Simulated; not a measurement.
# TiSe₂: valence photoemission at five photon energies

TiSe₂ (space group P3̄m1, No. 164), with a = 3.536 Å and c = 6.004 Å. Computed with PBEsol (a plane-wave cutoff of 420 eV and 12 × 12 × 6 k-points); the density of states was taken on 18 × 18 × 8 k-points. Each shell's density of states is weighted with its atomic cross section and its angular factor (linearly polarised light, analyser at 0°) and broadened (Gaussian of 0.15 eV, Lorentzian of 0.2 eV growing by 0.05 eV per eV of depth).

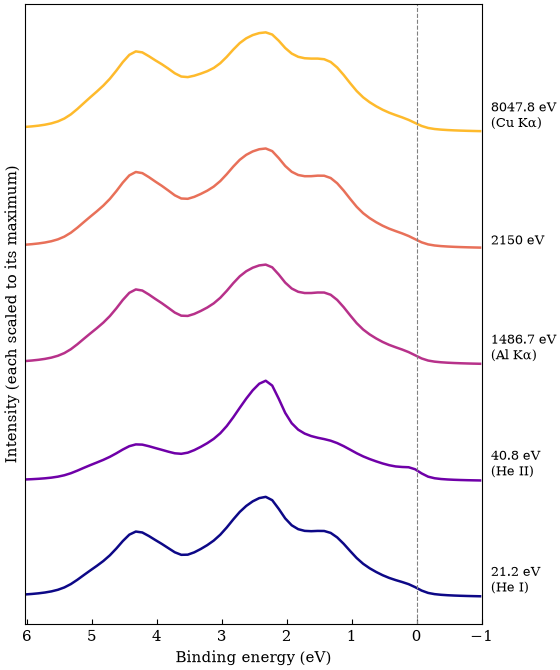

Shares of the plotted intensity:

| photon energy | Se 4p (%) | Ti 3d (%) | Se 4s (%) |
| --- | --- | --- | --- |
| 21.2 eV (He I) | 87 | 13 | 0 |
| 40.8 eV (He II) | 27 | 72 | 1 |
| 1486.7 eV (Al Kα) | 91 | 2 | 5 |
| 2150 eV | 91 | 1 | 6 |
| 8047.8 eV (Cu Kα) | 81 | 0 | 16 |

The strongest peak in the plot stays near 2.3 eV at every photon energy. Se 4s gives 0 % of the plotted intensity at 21.2 eV and 16 % at 8047.8 eV. The share of Se 4p dips to 27 % at 40.8 eV. Another strong line lies outside the plot: Se 4s at 12.4 eV (with 1486.7, 2150 and 8047.8 eV photons).

Measured spectra hold satellites and a background too, and their peaks are shifted by self-energy effects. Counted by oxidation states this would be a semiconductor: PBEsol makes gaps too small and may have closed this one.

Run time: 7.7 s on 4 threads of Arm Neoverse V2, shared host (SCF, bands and DOS, PBEsol, TiSe2, 3 atoms, k-mesh 12×12×6, cutoff 420 eV, dense mesh 18×18×8).
